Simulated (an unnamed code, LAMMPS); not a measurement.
## Amorphous Zn20Hg10Se19S11 (60 atoms): cheaper and dearer calculations compared

One fixed geometry of amorphous Zn20Hg10Se19S11 (60 atoms) is solved on a ladder of settings. A setting counts as converged where the r.m.s. difference of forces stays under 1 % of the r.m.s. force.

Method: Kohn-Sham DFT, PBE, PAW (set soft_2, large core), plane waves, in the unnamed code.

## 1. The starting structure

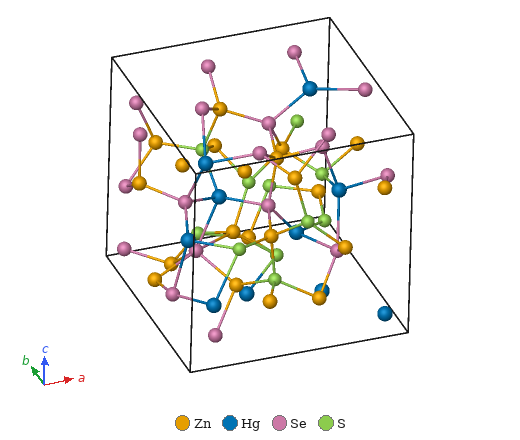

The cell as given, slightly off an axis (zinc orange, mercury blue, selenium pink, sulfur green). Bonds to atoms that aren't drawn are left out. Some periodic images of atoms are drawn too.

The cell holds 60 atoms: 20 Zn, 10 Hg, 19 Se and 11 S. Its edges and angles: a = 11.236 Å, b = 11.236 Å, c = 11.236 Å, α = 90.0°, β = 90.0°, γ = 90.0°. 60 atoms (20 Zn, 10 Hg, 19 Se, 11 S) placed at random at 6.05 g/cm³, melted at 2500 K for 10 ps at fixed volume with the Stillinger-Weber II-VI potential (Zhou et al., Phys. Rev. B 88, 085309 (2013)). Quenched from 2500 K to 500 K at 100 K/ps and fixed volume, held 5 ps.

Before any run, some limits are plain. The quench rate of 100 K/ps far exceeds what a furnace or splat quench reaches, so expect more defects and frozen-in strain than in a real sample. The starting topology of bonds comes from the classical model, and needn't be the one that DFT or experiment would give. Only the Γ point is sampled in the main run, in a cell whose shortest periodic width is 11 Å. The levels lack spin–orbit coupling, which is large for the heavy elements here.

## 2. How the cell was made

A classical potential makes the cell.

This step: classical MD, Stillinger-Weber II-VI potential (Zhou et al., Phys. Rev. B 88, 085309 (2013)) (LAMMPS 22 Jul 2025 - Update 4).

Input file in.lmp:

```
# melt-quench of Zn20Hg10Se19S11
units metal
atom_style atomic
boundary p p p
region box block 0 11.2355 0 11.2355 0 11.2355
create_box 4 box
mass 1 65.3800   # Zn
mass 2 200.5920   # Hg
mass 3 78.9710   # Se
mass 4 32.0600   # S
create_atoms 1 random 20 628639 NULL overlap 2.07 maxtry 2000
create_atoms 2 random 10 628646 NULL overlap 2.07 maxtry 2000
create_atoms 3 random 19 628653 NULL overlap 2.07 maxtry 2000
create_atoms 4 random 11 628660 NULL overlap 2.07 maxtry 2000
pair_style sw
pair_coeff * * CdTeZnSeHgS0.sw Zn Hg Se S
neigh_modify delay 0 every 1 check yes
thermo_style custom step time temp pe press density
thermo_modify norm yes
timestep 0.001
thermo 100
min_style cg
minimize 1e-4 1e-4 200 2000
reset_timestep 0
velocity all create 2500 628640 mom yes dist gaussian
fix lim all nve/limit 0.05
fix lan all langevin 2500 2500 0.1 628641 zero yes
thermo 500
run 1000 post no
unfix lim
unfix lan
thermo 1666
fix md all nvt temp 2500 2500 0.1
run 10000 post no
unfix md
thermo 2000
fix md all nvt temp 2500 500 0.1
run 20000 post no
unfix md
thermo 2500
fix md all nvt temp 500 500 0.1
run 5000 post no
unfix md
write_dump all custom glass.dump id type xs ys zs modify sort id
```

The run is started by

```console
> lmp -in in.lmp -log none -nocite
```

Numbers of over 12 decimals in the logs are rounded to 6 here.

The program printed:

```text
LAMMPS (22 Jul 2025 - Update 4)
Created orthogonal box = (0 0 0) to (11.2355 11.2355 11.2355)
Created 20 atoms
Created 10 atoms
Created 19 atoms
Created 11 atoms
   Step          Time           Temp          PotEng         Press         Density
         0   0              0              0.89357527     570036.42      6.0489379
       100   0.1            0             -2.0359145      8892.125       6.0489379
       101   0.101          0             -2.0361181      8527.5643      6.0489379
Minimization stats:
  Stopping criterion = energy tolerance
  Energy initial, next-to-last, final =
     0.893575270537275  -2.03591451750253  -2.03611809105241
  Force two-norm initial, final = 98.945281 0.43581116
  Iterations, force evaluations = 101 150
   Step          Time           Temp          PotEng         Press         Density
         0   0              2500          -2.0361181      22885.716      6.0489379
[... 5 lines left out ...]
      1666   1.666          2609.2639     -1.6229141      45277.829      6.0489379
      3332   3.332          2868.9515     -1.7598842      36435.823      6.0489379
      4998   4.998          2675.6367     -1.6830663      59028.202      6.0489379
      6664   6.664          2762.0682     -1.6191312      44972.682      6.0489379
      8330   8.33           2476.1341     -1.7387519      55916.474      6.0489379
[... 2 lines left out ...]
   Step          Time           Temp          PotEng         Press         Density
[... 12 lines left out ...]
   Step          Time           Temp          PotEng         Press         Density
     31000   31             428.66608     -2.1079128      22772.263      6.0489379
     32500   32.5           534.47147     -2.1216826      1736.1734      6.0489379
     35000   35             444.9952      -2.1209502      11594.137      6.0489379
     36000   36             526.47395     -2.1164277      12021.077      6.0489379
```

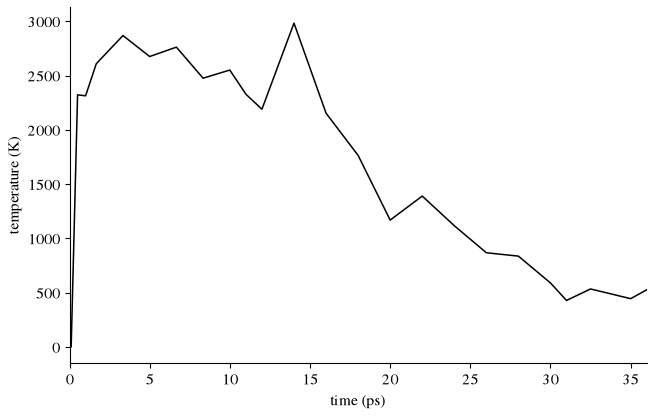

Temperature, plotted against time.

## 3. Plane-wave single point

This run is the reference for what follows, at a cutoff of 420 eV.

Input file input.yaml:

```yaml
crystal:
  lattice:
    - [11.2355, 0.0, 0.0]
    - [0.0, 11.2355, 0.0]
    - [0.0, 0.0, 11.2355]
  atoms:
    - { symbol: Zn, position: [0.72126, 0.05379, 0.45352] }
    - { symbol: Zn, position: [0.99937, 0.64186, 0.57578] }
    - { symbol: Zn, position: [0.36126, 0.0055, 0.28133] }
    - { symbol: Zn, position: [0.46123, 0.94051, 0.49802] }
    - { symbol: Zn, position: [0.41749, 0.78, 0.78477] }
    - { symbol: Zn, position: [0.518, 0.1491, 0.78792] }
    - { symbol: Zn, position: [0.18293, 0.92492, 0.57888] }
    - { symbol: Zn, position: [0.19601, 0.74089, 0.07245] }
    - { symbol: Zn, position: [0.63492, 0.12204, 0.17545] }
    - { symbol: Zn, position: [0.4605, 0.69768, 0.20617] }
    - { symbol: Zn, position: [0.87987, 0.01444, 0.74481] }
    - { symbol: Zn, position: [0.02083, 0.48733, 0.17722] }
    - { symbol: Zn, position: [0.2312, 0.01432, 0.95819] }
    - { symbol: Zn, position: [0.6969, 0.75065, 0.54634] }
    - { symbol: Zn, position: [0.56276, 0.47563, 0.68679] }
    - { symbol: Zn, position: [0.59881, 0.86376, 0.05246] }
    - { symbol: Zn, position: [0.44729, 0.22687, 0.46372] }
    - { symbol: Zn, position: [0.89794, 0.81897, 0.251] }
    - { symbol: Zn, position: [0.34588, 0.3594, 0.15997] }
    - { symbol: Zn, position: [0.06466, 0.31474, 0.84627] }
    - { symbol: Hg, position: [0.21578, 0.42698, 0.75878] }
    - { symbol: Hg, position: [0.78493, 0.66898, 0.87885] }
    - { symbol: Hg, position: [0.94253, 0.12887, 0.03096] }
    - { symbol: Hg, position: [0.11885, 0.04551, 0.28712] }
    - { symbol: Hg, position: [0.80683, 0.35722, 0.54742] }
    - { symbol: Hg, position: [0.08725, 0.28272, 0.48176] }
    - { symbol: Hg, position: [0.35196, 0.59946, 0.46192] }
    - { symbol: Hg, position: [0.65667, 0.45992, 0.30401] }
    - { symbol: Hg, position: [0.45634, 0.51184, 0.00393] }
    - { symbol: Hg, position: [0.75656, 0.39575, 0.02696] }
    - { symbol: Se, position: [0.80042, 0.89732, 0.9254] }
    - { symbol: Se, position: [0.0994, 0.95092, 0.77954] }
    - { symbol: Se, position: [0.96279, 0.47759, 0.951] }
    - { symbol: Se, position: [0.01072, 0.82484, 0.45106] }
    - { symbol: Se, position: [0.73624, 0.3866, 0.76269] }
    - { symbol: Se, position: [0.01568, 0.26423, 0.23562] }
    - { symbol: Se, position: [0.51532, 0.43887, 0.47946] }
    - { symbol: Se, position: [0.27849, 0.63999, 0.89678] }
    - { symbol: Se, position: [0.42962, 0.34095, 0.81761] }
    - { symbol: Se, position: [0.96829, 0.20755, 0.67625] }
    - { symbol: Se, position: [0.01788, 0.69522, 0.78686] }
    - { symbol: Se, position: [0.6062, 0.68683, 0.7296] }
    - { symbol: Se, position: [0.76168, 0.24417, 0.31756] }
    - { symbol: Se, position: [0.20465, 0.23244, 0.00917] }
    - { symbol: Se, position: [0.43379, 0.97159, 0.88341] }
    - { symbol: Se, position: [0.67669, 0.17183, 0.96161] }
    - { symbol: Se, position: [0.1542, 0.49567, 0.53556] }
    - { symbol: Se, position: [0.0393, 0.89434, 0.08906] }
    - { symbol: Se, position: [0.23783, 0.56394, 0.23427] }
    - { symbol: S, position: [0.36759, 0.87086, 0.11565] }
    - { symbol: S, position: [0.5672, 0.10878, 0.5814] }
    - { symbol: S, position: [0.34374, 0.78883, 0.58978] }
    - { symbol: S, position: [0.81692, 0.58341, 0.49329] }
    - { symbol: S, position: [0.25895, 0.11892, 0.49886] }
    - { symbol: S, position: [0.7158, 0.93152, 0.25058] }
    - { symbol: S, position: [0.85031, 0.62169, 0.22964] }
    - { symbol: S, position: [0.83064, 0.9195, 0.55902] }
    - { symbol: S, position: [0.6426, 0.64302, 0.08517] }
    - { symbol: S, position: [0.55839, 0.77831, 0.38988] }
    - { symbol: S, position: [0.46016, 0.2035, 0.25636] }
kpoints:
  mp_grid: { grid: [1, 1, 1] }
hamiltonian:
  xc: pbe
  pseudopotentials: { kind: paw, core: large }
scf:
  occupations: { method: fermi_dirac, width: 0.025 }
output:
  forces: true
  stress: true
  populations: true
  dos:
    method: { smearing: { sigma: 0.15 } }
    de: 0.1
    projected: { site_lists: { Hg: [Hg], S: [S], Se: [Se], Zn: [Zn] } }
  eigenvalues: true
  write_density: true
  write_potential: true
  volumetric_format: npy
  elf: true
```

The run is started by

```console
> dft run input.yaml --threads 4 --pin off --max-ram 8192MiB --backend cpu --events-out ev --progress --plain --runs-dir out
```

The program printed:

```text
Engine: dft, aarch64-unknown-linux-gnu
Pseudopotentials: kind: paw
Pseudopotential: Zn, paw, valence charge 12, recommended cutoff 420 eV (normal), Zn.paw
Pseudopotential: Hg, paw, valence charge 12, recommended cutoff 420 eV (normal), Hg.paw#standard-large-core
Pseudopotential: Se, paw, valence charge 6, recommended cutoff 420 eV (normal), Se.paw#standard-large-core
Pseudopotential: S, paw, valence charge 6, recommended cutoff 420 eV (normal), S.paw
[... 5 lines on functional and potentials left out ...]
Crystal: 60 atoms, lattice volume = 1418.330 Å³
Basis set: ecut = 420 eV, 27633 PW (Γ), exchange–correlation on 160×160×160 points (8 copies of the dense FFT grid, shifted against one another)
Bands: 330, of which v1, the nominal top of the filled ones, is band 270 counted from 1 (269 counted from 0)
Symmetry: 1 space group operations
Space group: P1 (ITA 1), of the structure as read, at distance tolerance 1.1e-4 Å
k-points: 1
[... 9 lines on functional and potentials left out ...]
Initial density: superposition of atomic densities (chi_scale 0.1, normalization cell, long waves kept (reshape's long-wave potential 0.44 eV rms))
Initial wavefunctions: pseudopotential atomic-orbital guess
Functional: x = pbe(κ = 0.804, μ = 0.219515), c = pbe(β = 0.066725)
SCF iter   1: F=—  HF=-235396.306501 eV  |F-HF|=—  |Δ(HF+E_count)|=         —  Δρ=3.79e-2  dr2=5.72e1  ethr=3.10e-3  ⟨swp⟩=8.0  Hψ=1554  notcnv=0  defer=36
preconditioner: auto → LDOS  [metal: Δε(μ)=0.011 eV  Ē_g=9.707 eV  σ=0.025 eV  W_gap=0.11  n_scr=304 (ndim 8)  ℏωp=22.9 eV  f_vac=0.022  D(μ)=42.18/eV (n_scr^D=304)  β→1.0]
SCF iter   2: F=—  HF=-235393.163659 eV  |F-HF|=—  |Δ(HF+E_count)|=    3.14e0  Δρ=3.71e-2  dr2=2.08e1  ethr=3.10e-3  ⟨swp⟩=3.0  Hψ=902  notcnv=0  defer=44
SCF iter   3: F=—  HF=-235387.865083 eV  |F-HF|=—  |Δ(HF+E_count)|=    5.30e0  Δρ=1.21e-2  dr2=2.06e0  ethr=3.10e-3  ⟨swp⟩=2.0  Hψ=636  notcnv=0  defer=44
SCF iter   4: F=—  HF=-235387.233142 eV  |F-HF|=—  |Δ(HF+E_count)|=   6.32e-1  Δρ=3.69e-3  dr2=3.55e-1  ethr=3.82e-4  ⟨swp⟩=2.0  Hψ=636  notcnv=0  defer=44
SCF iter   5: F=—  HF=-235387.179174 eV  |F-HF|=—  |Δ(HF+E_count)|=   5.40e-2  Δρ=1.70e-3  dr2=8.40e-2  ethr=6.58e-5  ⟨swp⟩=4.0  Hψ=817  notcnv=0  defer=44
SCF iter   6: F=—  HF=-235387.169176 eV  |F-HF|=—  |Δ(HF+E_count)|=   1.00e-2  Δρ=8.27e-4  dr2=2.10e-2  ethr=1.55e-5  ⟨swp⟩=2.0  Hψ=542  notcnv=0  defer=44
SCF iter   7: F=—  HF=-235387.167124 eV  |F-HF|=—  |Δ(HF+E_count)|=   2.05e-3  Δρ=5.51e-4  dr2=8.99e-3  ethr=3.89e-6  ⟨swp⟩=2.0  Hψ=525  notcnv=0  defer=44
SCF iter   8: F=—  HF=-235387.166276 eV  |F-HF|=—  |Δ(HF+E_count)|=   8.48e-4  Δρ=3.39e-4  dr2=3.92e-3  ethr=1.67e-6  ⟨swp⟩=2.0  Hψ=620  notcnv=0  defer=44
SCF iter   9: F=—  HF=-235387.165833 eV  |F-HF|=—  |Δ(HF+E_count)|=   4.43e-4  Δρ=1.91e-4  dr2=1.32e-3  ethr=7.27e-7  ⟨swp⟩=2.0  Hψ=524  notcnv=0  defer=44
SCF iter  10: F=—  HF=-235387.165716 eV  |F-HF|=—  |Δ(HF+E_count)|=   1.17e-4  Δρ=1.34e-4  dr2=5.07e-4  ethr=2.45e-7  ⟨swp⟩=2.0  Hψ=526  notcnv=0  defer=44
SCF iter  11: F=—  HF=-235387.165663 eV  |F-HF|=—  |Δ(HF+E_count)|=   5.29e-5  Δρ=8.24e-5  dr2=2.33e-4  ethr=9.38e-8  ⟨swp⟩=2.0  Hψ=467  notcnv=0  defer=44
SCF iter  12: F=—  HF=-235387.165611 eV  |F-HF|=—  |Δ(HF+E_count)|=   5.15e-5  Δρ=5.46e-5  dr2=9.47e-5  ethr=4.32e-8  ⟨swp⟩=2.0  Hψ=525  notcnv=0  defer=44
SCF iter  13: F=—  HF=-235387.164076 eV  |F-HF|=—  |Δ(HF+E_count)|=   1.54e-3  Δρ=3.11e-5  dr2=3.02e-5  ethr=1.75e-8  ⟨swp⟩=2.0  Hψ=524  notcnv=0  defer=44
SCF iter  14: F=—  HF=-235387.164074 eV  |F-HF|=—  |Δ(HF+E_count)|=   2.70e-6  Δρ=2.16e-5  dr2=1.46e-5  ethr=5.59e-9  ⟨swp⟩=2.0  Hψ=525  notcnv=0  defer=44
SCF iter  15: F=—  HF=-235387.164072 eV  |F-HF|=—  |Δ(HF+E_count)|=   1.30e-6  Δρ=1.63e-5  dr2=7.55e-6  ethr=2.70e-9  ⟨swp⟩=2.0  Hψ=524  notcnv=0  defer=44
SCF iter  16: F=—  HF=-235387.164071 eV  |F-HF|=—  |Δ(HF+E_count)|=   9.25e-7  Δρ=8.89e-6  dr2=2.74e-6  ethr=1.40e-9  ⟨swp⟩=2.0  Hψ=517  notcnv=0  defer=44
SCF iter  17: F=—  HF=-235387.164071 eV  |F-HF|=—  |Δ(HF+E_count)|=   3.98e-7  Δρ=5.83e-6  dr2=9.89e-7  ethr=5.07e-10  ⟨swp⟩=2.0  Hψ=557  notcnv=0  defer=44
SCF iter  18: F=—  HF=-235387.164071 eV  |F-HF|=—  |Δ(HF+E_count)|=   9.19e-8  Δρ=3.62e-6  dr2=3.62e-7  ethr=1.83e-10  ⟨swp⟩=2.0  Hψ=526  notcnv=0  defer=44
SCF iter  19: F=—  HF=-235387.164071 eV  |F-HF|=—  |Δ(HF+E_count)|=   3.05e-8  Δρ=1.87e-6  dr2=1.06e-7  ethr=6.70e-11  ⟨swp⟩=2.0  Hψ=528  notcnv=0  defer=44
SCF iter  20: F=-235387.164071 eV  HF=-235387.164071 eV  |F-HF|=4.36e-8  |Δ(HF+E_count)|=   6.87e-9  Δρ=1.27e-6  dr2=4.82e-8  ethr=1.85e-11  ⟨swp⟩=20.0  Hψ=3471  notcnv=0
SCF 1 converged in 20 iterations: F = -235387.164071 eV  dr2 = 4.82e-8
  greatest PAW one-centre occupation: 0.987 electrons in one spin orbital (limit 2), on the Zn atom at site 15 (counted from 0), in its partial waves of l = 2
SCF converged after 20 iterations
Free energy (F): -235387.164071 eV
Harris-Foulkes:  -235387.164071 eV  (|F-HF|=4.36e-8)
Internal energy: -235387.076367 eV  (E = F + TS)
E sigma→0 (E₀):  -235387.120219 eV
Entropy (-TS):   -0.087704 eV (-1.462 meV/atom)
Fermi energy:    6.587418 eV
--- Per-component energies (eV) ---
  E_band       = 119.881928
  E_kinetic    = 9186.121944
  E_local      = -53293.412511  (includes V_loc(G=0)·N_el)
  E_nonlocal   = 15925.249127
  E_hartree    = 21540.980559
  E_xc         = -10338.295403
  E_vxc        = -4948.459111  (∫ρ·V_xc dr)
  E_paw        = -183501.422449  (= ΣΔE_a)
  E_vpaw       = -9831.571339  (= ΣTr[D̂ρ^β])
  E_aug_tail   = -0.010156  (compensation charges beyond the density's cutoff)
  E_ewald      = -34906.287478
  E_smearing   = -0.087704  (= −TS)
  E_closure    = 0.000000  (closes the sum)
  Σ components = -235387.164071   (vs F -235387.164071, Δ=0.00e0)
--- Forces (eV/Å), atoms counted from 1 ---
  atom   1  Zn     0.15602367     0.24936515    -0.92685212
  atom   2  Zn    -0.51685572     0.01494606     0.21534074
  atom   3  Zn    -0.18096288     0.35043748    -0.46901948
  atom   4  Zn     0.11758632    -0.55923995     0.33733936
  atom   5  Zn    -0.36117404    -0.11711293     0.07412972
  atom   6  Zn     0.21243319    -0.32858142     0.17315258
  atom   7  Zn     0.00568755     0.02949725     0.11986180
  atom   8  Zn     0.13515793    -0.19155059     0.27061066
  atom   9  Zn     0.64394157    -0.36627440    -0.48503058
  atom  10  Zn     0.21436598     0.26493403     0.20736057
  atom  11  Zn     0.22844409    -0.57075025     0.27556900
  atom  12  Zn    -0.42858263     0.45847928    -0.11302965
  atom  13  Zn    -0.13129865     0.37779517    -0.29561768
  atom  14  Zn     0.26009065    -0.37496807    -0.29376686
[...]
atom  59  S     -0.87134511     0.04250966    -0.23668420
  atom  60  S     -0.79853174    -0.67747741    -0.15808689
  max |Σ_I F_I| component: 4.35e-5 eV/Å
--- Stress (GPa, compression-positive) ---
        1.740986      -0.017272      -1.001008
       -0.017272      -0.981393      -0.736821
       -1.001008      -0.736821       0.929108
  P = ⅓ Tr σ = 0.5629 GPa (5.629 kbar)
--- Band table (eV) ---
  k-point 0: bands = ["-7.5666", "-7.3333", "-7.0734", "-7.0270", [... 314 levels ...], "11.2132", "11.2671", "11.3503", "11.4566", "11.5033", "11.5900", "11.6376", "11.6445", "11.6876", "11.8079", "11.8575", "11.8888"]
--- Löwdin populations: 60 sites ---
  site symbol       q [e]
     0     Zn     10.8157
     1     Zn     10.7534
     2     Zn     11.0076
[...]
59      S      7.0369
  spilling = 0.011497 (of n_electrons = 540.000000)
```

Wall time 34 s (4 threads of Arm Neoverse V2, shared host); peak memory 1.8 GiB; 2 min of CPU time.

In the SCF lines HF is the Harris–Foulkes energy and dr2 the Hartree energy of the density residual, in eV; the loop may stop once dr2 is under the threshold and the program's other checks hold. Hψ counts applications of the Hamiltonian.

The program notes that potentials were chosen by core size.

Numbers from this run:

```yaml
free_energy: -235387.1641 eV
free_energy_per_atom: -3923.1194 eV/atom
scf_cycles: 20
pressure: 0.5629 GPa
r_m_s_force_component: 0.5095 eV/Å
longest_force: 2.603 eV/Å
fermi_energy: 6.587 eV
levels_partly_filled_by_over_2_per_cent: 4
spilling_of_the_projection: 0.0115
```

The r.m.s. force component of 0.51 eV/Å and the pressure of 0.56 GPa set the scale for the differences below.

## 4. Functional r2SCAN (small core, 500 eV)

The meta-GGA r2SCAN uses the kinetic energy density as well as the density and its gradient. Besides, the potentials change from large to small cores and the cutoff goes from 420 to 500 eV.

This step: Kohn-Sham DFT, r2SCAN, PAW (set soft_2), plane waves (unnamed code).

input.yaml, the sections that differ from step 3:

```yaml
hamiltonian:
  xc: r2scan
output:
  forces: true
  stress: true
  populations: intrinsic
  dos:
    method: { smearing: { sigma: 0.08 } }
    de: 0.1
    projected: { site_lists: { Hg: [Hg], S: [S], Se: [Se], Zn: [Zn] } }
  eigenvalues: true
# crystal, kpoints, scf: as in step 3
```

The program printed:

```text
[...]
Crystal: 60 atoms, lattice volume = 1418.330 Å³
Basis set: ecut = 500 eV, 36041 PW (Γ), exchange–correlation on 360×360×360 points (64 copies of the dense FFT grid, shifted against one another)
Bands: 486, of which v1, the nominal top of the filled ones, is band 405 counted from 1 (404 counted from 0)
Symmetry: 1 space group operations
[...]
k-points: 1
[...]
SCF iter   1: F=—  HF=-318853.829769 eV  |F-HF|=—  |Δ(HF+E_count)|=         —  Δρ=1.38e-2  dr2=3.30e0  dr2_τ=2.57e-1  ethr=1.77e-3  ⟨swp⟩=6.0  Hψ=1730  notcnv=0  defer=11
[...]
SCF iter  16: F=—  HF=-318853.520933 eV  |F-HF|=—  |Δ(HF+E_count)|=   9.25e-8  Δρ=2.97e-6  dr2=2.52e-7  dr2_τ=2.15e-9  ethr=1.06e-10  ⟨swp⟩=2.0  Hψ=688  notcnv=0  defer=69
SCF iter  17: F=-318853.520933 eV  HF=-318853.520933 eV  |F-HF|=4.78e-8  |Δ(HF+E_count)|=   2.71e-8  Δρ=1.62e-6  dr2=7.83e-8  dr2_τ=7.95e-10  ethr=1.23e-11  ⟨swp⟩=11.0  Hψ=2318  notcnv=0
SCF 1 converged in 17 iterations: F = -318853.520933 eV  dr2 = 7.83e-8
[...]
SCF converged after 17 iterations
Free energy (F): -318853.520933 eV
[...]
Internal energy: -318853.437161 eV  (E = F + TS)
E sigma→0 (E₀):  -318853.479047 eV
Entropy (-TS):   -0.083773 eV (-1.396 meV/atom)
Fermi energy:    7.735043 eV
[...]
Σ components = -318853.520933   (vs F -318853.520933, Δ=0.00e0)
--- Forces (eV/Å), atoms counted from 1 ---
  atom   1  Zn     0.16087276     0.22653972    -0.93413095
  atom   2  Zn    -0.55952861     0.01225375     0.21788450
  atom   3  Zn    -0.25519284     0.40277463    -0.55701787
  atom   4  Zn     0.13259825    -0.67356947     0.37814638
[...]
atom  60  S     -0.89437522    -0.76215656    -0.15530137
  max |Σ_I F_I| component: 8.60e-5 eV/Å
--- Stress (GPa, compression-positive) ---
        0.074396      -0.015464      -1.108651
       -0.015464      -3.040534      -0.844582
       -1.108651      -0.844582      -0.845927
  P = ⅓ Tr σ = -1.2707 GPa (-12.707 kbar)
--- Band table (eV) ---
[...]
--- intrinsic populations: 60 sites ---
  site symbol       q [e]
     0     Zn     10.7978
     1     Zn     10.7568
     2     Zn     10.9937
[...]
59      S      7.2468
  spilling = 0.000000 (of n_electrons = 810.000000)
```

Wall time 91 s (4 threads); peak memory 4.7 GiB.

Keys that differ from the reference: hamiltonian.pseudopotentials.core removed, hamiltonian.pseudopotentials.kind removed and hamiltonian.xc = "r2scan".

Forces differ from the reference by 92 meV/Å r.m.s., 18 % of their size; the pressure by -1.8 GPa. It took 91 s and 17 cycles; the reference's time can't be set against it, since the two runs asked for unlike analyses.

[end of part 1 of 3]

[Logs are printed without paths, hosts, clocks, repeated set-up lines and the standing remarks that a program may print on its own settings, such as how far it seeks lower states.]

[Hosts, paths, dates, database ids (printed as entryN), source tags and the programs' standing remarks are cut or masked in the printed files.]
